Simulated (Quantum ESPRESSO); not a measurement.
The system is MgS, space group F-43m.

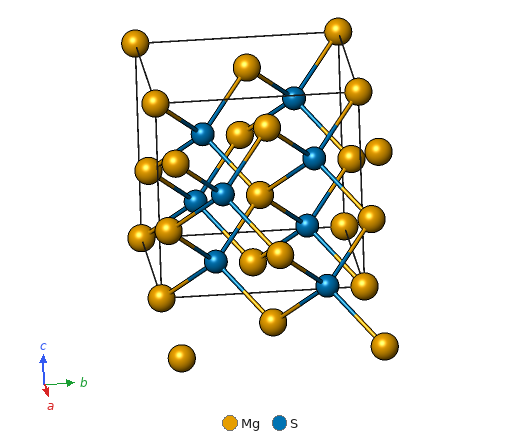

The structure (magnesium orange, sulfur blue). Bonds to atoms that aren't drawn are left out. 2×1×1 conventional cells are drawn. Some periodic images of atoms are drawn too.

The structure is cubic, space group F-43m (No. 216). Conventional cell: a = 5.593 Å, b = 5.593 Å, c = 5.593 Å, α = 90.00°, β = 90.00°, γ = 90.00°. Mg has 4 S at 2.42 Å nearest. Nearest to S lie 4 Mg at 2.42 Å. Farther neighbours and most contacts between anions are not listed.

```
CELL_PARAMETERS angstrom
-2.79650 0.00000 2.79650
0.00000 2.79650 2.79650
-2.79650 2.79650 0.00000
ATOMIC_POSITIONS crystal
Mg 0.00000 0.00000 0.00000
S 0.75000 0.75000 0.75000
```

Method: DFT LDA, scalar-relativistic, plane waves, GBRV ultrasoft pseudopotentials (Quantum ESPRESSO 7.5). Settings: cutoff 55 Ry, 8×8×8 k-mesh, fixed occupations, response threshold 1.00e-18, field response on, q point (0, 0, 0).

Q: Predict the Born charge (rows field, columns displacement), before the sum rule.

Neutrality makes the Born charges add up to zero. The most electronegative element, S, alone carries negative charge. Mean Born charge (rows field, columns displacement), before the sum rule: Mg1 1.87, S2 -1.87 e.

Born charge (rows field, columns displacement), before the sum rule (e), principal values of the symmetric part by kind of site:

```tsv
atom	atoms with these values	low	middle	high	mean
Mg1	1	1.87	1.87	1.87	1.87
S2	1	-1.87	-1.87	-1.87	-1.87
```

In full for S2:

```
-1.87  0.00  0.00
 0.00 -1.87  0.00
 0.00  0.00 -1.87
```

Wall times in the study that this comes from, which may hold more runs than are used here (LDA, MgS, 2 atoms, k-mesh 8×8×8, cutoff 55 Ry), all on 4 MPI ranks of AMD EPYC 9R14 (Zen 4), shared host:

| program | run | wall time |
| --- | --- | --- |
| Quantum ESPRESSO's pw.x | SCF | 6.4 s |
| Quantum ESPRESSO's ph.x | phonons by linear response | 52 s |

Each time is that of one step. Some steps read the files of earlier runs, which need not all be listed here.

[Host names and launcher messages were left out of these logs when they were recorded.]

[Logs are printed without paths, hosts, clocks, repeated set-up lines and the standing remarks that a program may print on its own settings, such as how far it seeks lower states.]

[Hosts, paths, dates, database ids (printed as entryN), source tags and the programs' standing remarks are cut or masked in the printed files.]
